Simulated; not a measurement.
# TaO₃: what the fields show

Input

```
crystal:
  lattice:
    - [4.1377359668, 0.0, 0.0]
    - [0.0, 3.9220246131, 0.0]
    - [0.0, 0.0, 4.5103283051]
  atoms:
    - { symbol: Ta, position: [0.5, 0.5, 0.5] }
    - { symbol: O, position: [0.0, 0.5, 0.5], spin: 0.19 }
    - { symbol: O, position: [0.5, 0.5, 0.0], spin: 0.19 }
    - { symbol: O, position: [0.5, 0.0, 0.5], spin: 0.19 }
basis:
  ecutwfc: 520.0
kpoints:
  mp_grid: { grid: [10, 10, 10] }
hamiltonian:
  xc: pbesol
  pseudopotentials: { kind: paw, paw: { folder: soft_1 } }
scf:
  occupations: { method: gaussian, width: 0.15 }
output:
  forces: true
  stress: true
  eigenvalues: true
  populations: true
  write_density: true
  write_potential: true
  elf: true
  volumetric_format: npy
magnetization:
  spin_polarized: true
```

Run with:

```sh
dft run input.yaml --threads 2 --pin off --max-ram 4096MiB --backend cpu --events-out ev --progress --plain --runs-dir out
```

Below, planes, directions and counts refer to the conventional cell (a = 3.92 Å, b = 4.14 Å, c = 4.51 Å, α = 90.00°, β = 90.00°, γ = 90.00°).

Space group Pmmm; a point of a scan over the structure, not its minimum; a structure from a database of computed crystals, not necessarily the ambient phase; changed on purpose from its base cell (normal strain along x +0.0550, normal strain along z +0.1500); computed pressure about −21 GPa in this cell; PAW files of the earlier set (soft_1); spin-polarised.

These are results of DFT PBEsol, scalar-relativistic, plane waves, PAW, not measurements.

In a PAW calculation such maps are meaningful between the atoms, not at the nuclei.

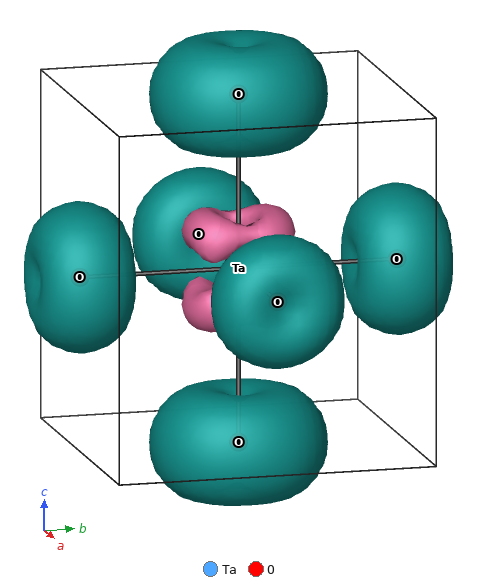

Figure 1. Isosurfaces of the spin density (up minus down) at +0.02 (teal) and −0.02 e/Å³ (pink), seen slightly off an axis. Sticks mark near contacts.

> Describe the spin distribution.

The spin density sits on O: +0.6 μB in one cell of 4 atoms, with smaller moments on other sites: Ta (up to −0.05 μB) and O (up to +0.27 μB): parallel moments (a ferromagnetic arrangement) in this solution. The cell of the calculation (4 atoms) carries 1.0 μB of net spin moment.

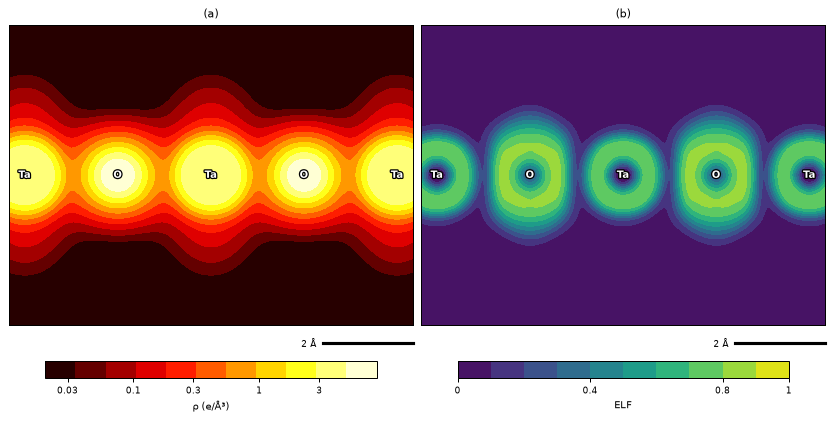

Figure 2. (a) valence charge density (pseudo); (b) electron localisation function on the (101) plane of the conventional cell.

> What do the fields say about this system?

The section cuts through Ta and O sites.
Ta–O (2.07 Å): ρ at the midpoint is about 0.72 e/Å³; the ELF peaks at about 0.85 in the valence shell of O, 0.6 Å from its nucleus, and drops to about 0.20 between the two atoms; no shared electron pair shows on this line.
The density dies away to nearly zero in the voids.
The features right at Ta lie inside the PAW spheres, where the map follows smoothed inner orbitals and isn't to be read closely.

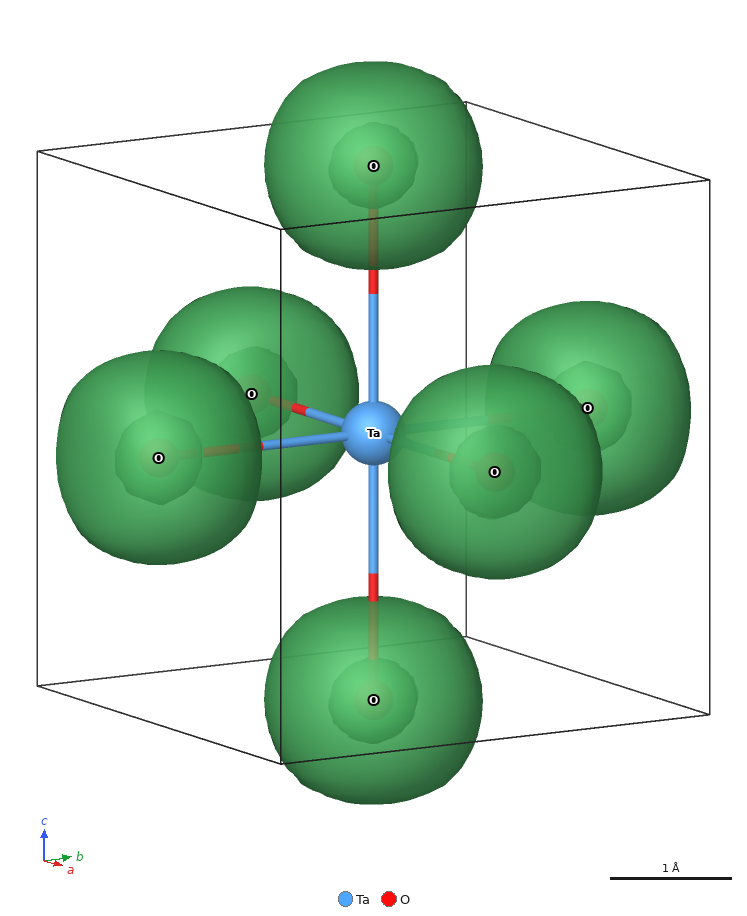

Figure 3. Isosurface of the electron localisation function at 0.7 (green), seen at an oblique angle. Only the valence region is drawn (cores and ρ < 0.01 e/Å³ removed). Sticks mark near contacts.

> Identify the bonds, lone pairs and shells in this picture.

The surface consists of three regions wrapped around O (the valence shell of each), counted in one cell of 4 atoms. Regions shared between cells count once. Along the contacts the grid gives the following. Ta–O (1.96 Å): the ELF peaks at about 0.85 in the valence shell of O, 0.6 Å from its nucleus, and drops to about 0.25 between the two atoms (no localised pair shows between them).

> Metal or insulator at this level of theory?

It is metallic or semimetallic at this level of theory: no gap opens; semilocal functionals without U, or without the true magnetic order, often close the gap of such compounds.

Time and hardware: the PBEsol single point behind this (4 atoms in its input) took 78 s (wall time) on 2 threads of Arm Neoverse N1, with a peak memory of 0.8 GiB. The host was shared, so the time is rough. The program was a development build.
